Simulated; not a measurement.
# C₂H₂BrCl (SMILES ClC=CBr): energies and forces away from the minimum, part 2 of 2

Gaussian basis.

## 6. Structure 2, width 0.12 Å

ccsdt-tzvpp/in.yaml reads:

```yaml
crystal:
  periodic: [false, false, false]
  atoms:
    - {symbol: Cl, position_ang: [-0.890014, 1.445254, -1.316063]}
    - {symbol: C, position_ang: [0.289284, 0.315735, -0.473304]}
    - {symbol: C, position_ang: [-0.446734, -0.361614, 0.435884]}
    - {symbol: Br, position_ang: [0.771671, -1.529619, 1.496762]}
    - {symbol: H, position_ang: [1.068314, 0.419384, -0.917338]}
    - {symbol: H, position_ang: [-1.358692, -0.589888, 0.579689]}
basis:
  gaussian: {orbitals: def2-TZVPP}
correlation: {method: ccsd_t}
output: {forces: true}
```

Log, shortened:

```text
Functional definition: HF
  name "HF"
  cite "Fock, Z. Phys. 61, 126 (1930) doi:10.1007/BF01340294"
  parent pbe
[...]
1112 factors; integrals over basis functions are off by at most 9.7e-4 eV
[...]
mean field -84593.31665616 eV, -3108.7470477045 hartree, gradient 1.8e-6 eV, S^2 0.000000; 0 other end points of the search recorded, 0 dependent functions left out; unrestricted orbitals would lower it
16 core orbitals not correlated: weight in the atoms' cores, before any rotation towards them, 1.000 or more for the frozen orbitals, at most 0.000 for the correlated occupied ones
reference -84593.31665616 eV, -3108.7470477045 hartree; 17, 17 occupied and 147, 147 virtual orbitals, 1112 factors
second order -21.42472837 eV of doubles, -0.00000000 eV of singles
cycle   1  -21.58440651 eV  change   -1.6e-1 eV  update   1.0e-1
[...]
cycle  11  -22.23893409 eV  change    5.7e-6 eV  update   4.1e-6
perturbative correction -1.02610903 eV, -0.0377088112 hartree
[...]
working
working
working
Total energy: -84616.58169928 eV, -3109.6020222696 hartree
Atom 0 at    -0.890014     1.445254    -1.316063 Å, force     0.585811    -0.193794    -0.153281 eV/Å
Atom 1 at     0.289284     0.315735    -0.473304 Å, force   -13.813266     0.075042     4.632535 eV/Å
Atom 2 at    -0.446734    -0.361614     0.435884 Å, force    10.573532    -0.028345    -1.025050 eV/Å
Atom 3 at     0.771671    -1.529619     1.496762 Å, force    -0.808271     0.305705    -0.253487 eV/Å
Atom 4 at     1.068314     0.419384    -0.917338 Å, force    10.019537     0.539760    -4.084958 eV/Å
Atom 5 at    -1.358692    -0.589888     0.579689 Å, force    -6.557343    -0.698368     0.884240 eV/Å
Dipole moment:     0.016833    -0.045035    -0.050246 e Å
```

Run time: 3.4 min. Hardware: 4 threads, shared host; peak memory 3.2 GiB.

The other levels were run on the same coordinates; their logs were not kept, and their results stand in the tables.

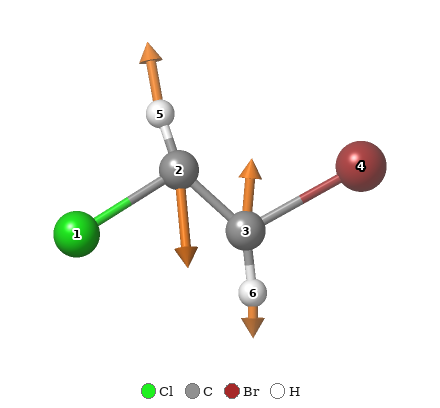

Forces at CCSD(T); the longest arrow is 14.57 eV/Å.

```csv
method,RMS force component (eV/Å),RMS error against CCSD(T) (eV/Å),angle to CCSD(T) forces (°),dipole (D)
PBE-D4,5.245,0.220,2.4,0.33
r2SCAN-D4,5.276,0.270,2.9,0.34
PBE0-D4,5.407,0.326,2.8,0.34
wB97M-V,5.355,0.299,2.8,0.34
CCSD(T),5.207,reference,reference,0.33
```

## 7. Structure 3, width 0.09 Å

ccsdt-tzvpp/in.yaml reads:

```yaml
crystal:
  periodic: [false, false, false]
  atoms:
    - {symbol: Cl, position_ang: [-0.756179, 1.410918, -1.456317]}
    - {symbol: C, position_ang: [0.306269, 0.411547, -0.528385]}
    - {symbol: C, position_ang: [-0.186545, -0.421480, 0.488579]}
    - {symbol: Br, position_ang: [0.832516, -1.478732, 1.406589]}
    - {symbol: H, position_ang: [1.322822, 0.448182, -0.734169]}
    - {symbol: H, position_ang: [-1.515790, -0.519519, 0.685144]}
basis:
  gaussian: {orbitals: def2-TZVPP}
correlation: {method: ccsd_t}
output: {forces: true}
```

Log, shortened:

```text
[... 4 set-up lines as earlier in the session ...]
[...]
1121 factors; integrals over basis functions are off by at most 9.3e-4 eV
[...]
mean field -84593.91598154 eV, -3108.7690725058 hartree, gradient 5.7e-6 eV, S^2 0.000000; 0 other end points of the search recorded, 0 dependent functions left out; unrestricted orbitals would lower it
16 core orbitals not correlated: weight in the atoms' cores, before any rotation towards them, 1.000 or more for the frozen orbitals, at most 0.000 for the correlated occupied ones
reference -84593.91598154 eV, -3108.7690725058 hartree; 17, 17 occupied and 147, 147 virtual orbitals, 1121 factors
second order -21.66354439 eV of doubles, -0.00000000 eV of singles
cycle   1  -21.73269614 eV  change   -6.9e-2 eV  update   1.0e-1
[...]
cycle  10  -22.41191823 eV  change    7.6e-6 eV  update   5.8e-6
perturbative correction -1.03866375 eV, -0.0381701887 hartree
[...]
working
working
working
Total energy: -84617.36656351 eV, -3109.6308654980 hartree
Atom 0 at    -0.756179     1.410918    -1.456317 Å, force     0.237993    -0.092680     0.057494 eV/Å
Atom 1 at     0.306269     0.411547    -0.528385 Å, force    -3.157611    -1.797879     2.636489 eV/Å
Atom 2 at    -0.186545    -0.421480     0.488579 Å, force    -5.527192     3.641157    -3.830273 eV/Å
Atom 3 at     0.832516    -1.478732     1.406589 Å, force     2.367881    -2.492827     2.287694 eV/Å
Atom 4 at     1.322822     0.448182    -0.734169 Å, force     1.646233     0.232345    -0.474851 eV/Å
Atom 5 at    -1.515790    -0.519519     0.685144 Å, force     4.432696     0.509884    -0.676554 eV/Å
Dipole moment:     0.053706    -0.073958     0.052412 e Å
```

Run time: 3.5 min. Hardware: 4 threads, shared host; peak memory 3.2 GiB.

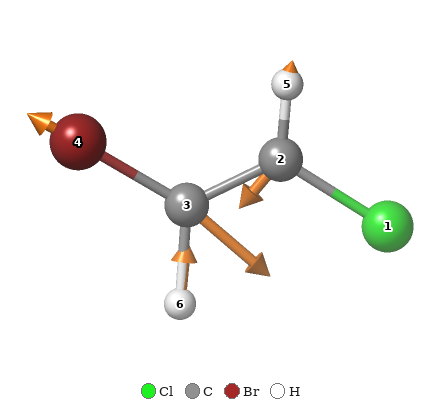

Forces at CCSD(T); the longest arrow is 7.65 eV/Å.

```csv
method,RMS force component (eV/Å),RMS error against CCSD(T) (eV/Å),angle to CCSD(T) forces (°),dipole (D)
PBE-D4,2.487,0.163,3.1,0.58
r2SCAN-D4,2.544,0.146,3.2,0.60
PBE0-D4,2.609,0.239,5.2,0.56
wB97M-V,2.710,0.275,5.2,0.54
CCSD(T),2.572,reference,reference,0.51
```

## 8. Structure 4, width 0.02 Å

ccsdt-tzvpp/in.yaml reads:

```yaml
crystal:
  periodic: [false, false, false]
  atoms:
    - {symbol: Cl, position_ang: [-0.796588, 1.424214, -1.434731]}
    - {symbol: C, position_ang: [0.224354, 0.411632, -0.460071]}
    - {symbol: C, position_ang: [-0.227818, -0.399419, 0.425543]}
    - {symbol: Br, position_ang: [0.853094, -1.508628, 1.461244]}
    - {symbol: H, position_ang: [1.279171, 0.555939, -0.666946]}
    - {symbol: H, position_ang: [-1.294724, -0.534475, 0.584325]}
basis:
  gaussian: {orbitals: def2-TZVPP}
correlation: {method: ccsd_t}
output: {forces: true}
```

Log, shortened:

```text
[... 4 set-up lines as earlier in the session ...]
[...]
1119 factors; integrals over basis functions are off by at most 8.1e-4 eV
[...]
mean field -84595.39985629 eV, -3108.8236038972 hartree, gradient 1.7e-6 eV, S^2 0.000000; 0 other end points of the search recorded, 0 dependent functions left out
16 core orbitals not correlated: weight in the atoms' cores, before any rotation towards them, 1.000 or more for the frozen orbitals, at most 0.000 for the correlated occupied ones
reference -84595.39985629 eV, -3108.8236038972 hartree; 17, 17 occupied and 147, 147 virtual orbitals, 1119 factors
second order -21.29929400 eV of doubles, -0.00000000 eV of singles
cycle   1  -21.51315157 eV  change   -2.1e-1 eV  update   9.5e-2
[...]
cycle  10  -22.12139012 eV  change    1.1e-5 eV  update   7.1e-6
perturbative correction -0.96919341 eV, -0.0356172009 hartree
[...]
working
working
working
Total energy: -84618.49043982 eV, -3109.6721671905 hartree
Atom 0 at    -0.796588     1.424214    -1.434731 Å, force    -0.044088    -0.124370     0.105126 eV/Å
Atom 1 at     0.224354     0.411632    -0.460071 Å, force     1.639258     2.201455    -2.249200 eV/Å
Atom 2 at    -0.227818    -0.399419     0.425543 Å, force    -2.009113    -1.882368     1.792836 eV/Å
Atom 3 at     0.853094    -1.508628     1.461244 Å, force     0.306854    -0.176809     0.212766 eV/Å
Atom 4 at     1.279171     0.555939    -0.666946 Å, force    -0.123410    -0.052234     0.044321 eV/Å
Atom 5 at    -1.294724    -0.534475     0.584325 Å, force     0.230500     0.034327     0.094152 eV/Å
Dipole moment:     0.016996    -0.016129     0.009622 e Å
```

It took 3.4 min on 4 threads, shared host; peak memory 3.2 GiB.

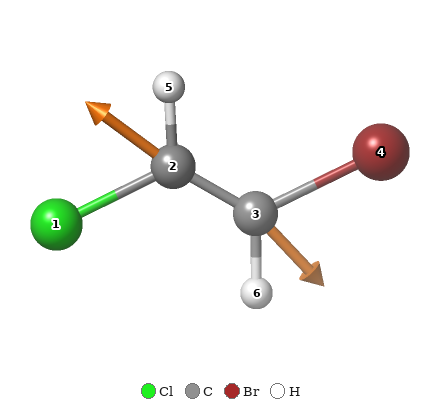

Forces at CCSD(T); the longest arrow is 3.55 eV/Å.

```csv
method,RMS force component (eV/Å),RMS error against CCSD(T) (eV/Å),angle to CCSD(T) forces (°),dipole (D)
PBE-D4,1.034,0.164,6.3,0.12
r2SCAN-D4,0.973,0.187,3.7,0.12
PBE0-D4,0.926,0.250,6.5,0.13
wB97M-V,0.880,0.280,5.0,0.12
CCSD(T),1.147,reference,reference,0.12
```

## 9. All structures together

Energy above the minimum (eV):

```csv
structure,width (Å),PBE-D4,r2SCAN-D4,PBE0-D4,wB97M-V,Hartree-Fock,MP2,CCSD,CCSD(T)
1,0.06,0.514,0.467,0.450,0.439,0.391,0.436,0.438,0.459
2,0.12,1.978,1.962,2.057,2.016,2.113,2.042,2.037,1.994
3,0.09,1.136,1.211,1.240,1.288,1.514,1.204,1.265,1.209
4,0.02,0.081,0.071,0.063,0.054,0.030,0.085,0.071,0.085
```

What each level costs and misses (shared host):

```csv
method,mean energy error from CCSD(T) (eV),mean time a point
PBE-D4,0.037,1.2 s
r2SCAN-D4,0.014,2 s
PBE0-D4,0.031,2.1 s
wB97M-V,0.038,4.3 s
Hartree-Fock,0.137,part of the CCSD(T) run
MP2,0.019,part of the CCSD(T) run
CCSD,0.033,part of the CCSD(T) run
CCSD(T),0,3.4 min
```

The best functional, r2SCAN-D4, misses by 0.014 eV and takes 2 s a point, against 3.4 min for CCSD(T).

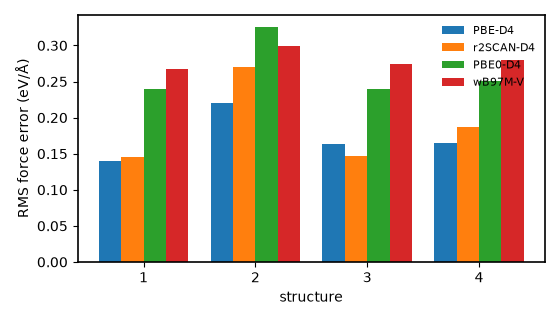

Force errors against CCSD(T).

## 10. What came out

The summary covers parts 1 to 2.

```
                         quantity                                                                                                      value
energy above the minimum, CCSD(T)                                                                              0.459, 1.994, 1.209, 0.085 eV
                mean energy error  PBE-D4 0.037, r2SCAN-D4 0.014, PBE0-D4 0.031, wB97M-V 0.038, Hartree-Fock 0.137, MP2 0.019, CCSD 0.033 eV
             mean RMS force error                                           PBE-D4 0.172, r2SCAN-D4 0.187, PBE0-D4 0.264, wB97M-V 0.280 eV/Å
            largest T1 diagnostic                                                                                                      0.010
```

What this shows: r2SCAN-D4 gives the best energies and Hartree-Fock the worst. For forces PBE-D4 is best, off by 7 % of the typical force, and wB97M-V worst (11 %); with few structures and a triple-zeta reference, gaps of a few points rank nothing. The restricted Hartree–Fock reference is unstable towards an unrestricted one at one or more of these structures.
